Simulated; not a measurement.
# Band structure of YCl

A single layer of YCl with a hexagonal cell, 6.3 Å from its lowest to its highest nuclei, a = 3.744 Å in the plane. The bands below were computed with PBE (a plane-wave cutoff of 420 eV and 8 × 8 × 1 k-points). Zero is the Fermi level.

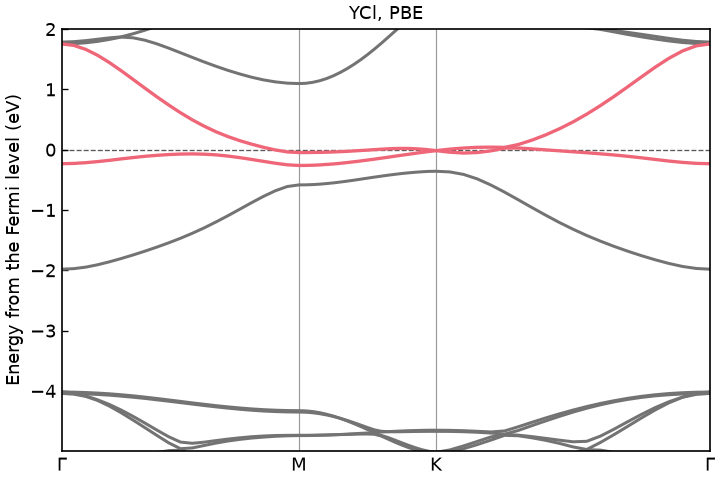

There is no gap: two bands pass through the Fermi level on the path. The lowest of them runs from −0.26 eV at M to 0.03 eV between K and Γ (about 30 % of the way from K). Another, higher up, runs from −0.05 eV at M to 1.75 eV at Γ.

The run (SCF and bands, PBE, YCl, 4 atoms, k-mesh 8×8×1, cutoff 420 eV) took 3.2 s on 4 threads of Intel Xeon Platinum 8488C (Sapphire Rapids), shared host.
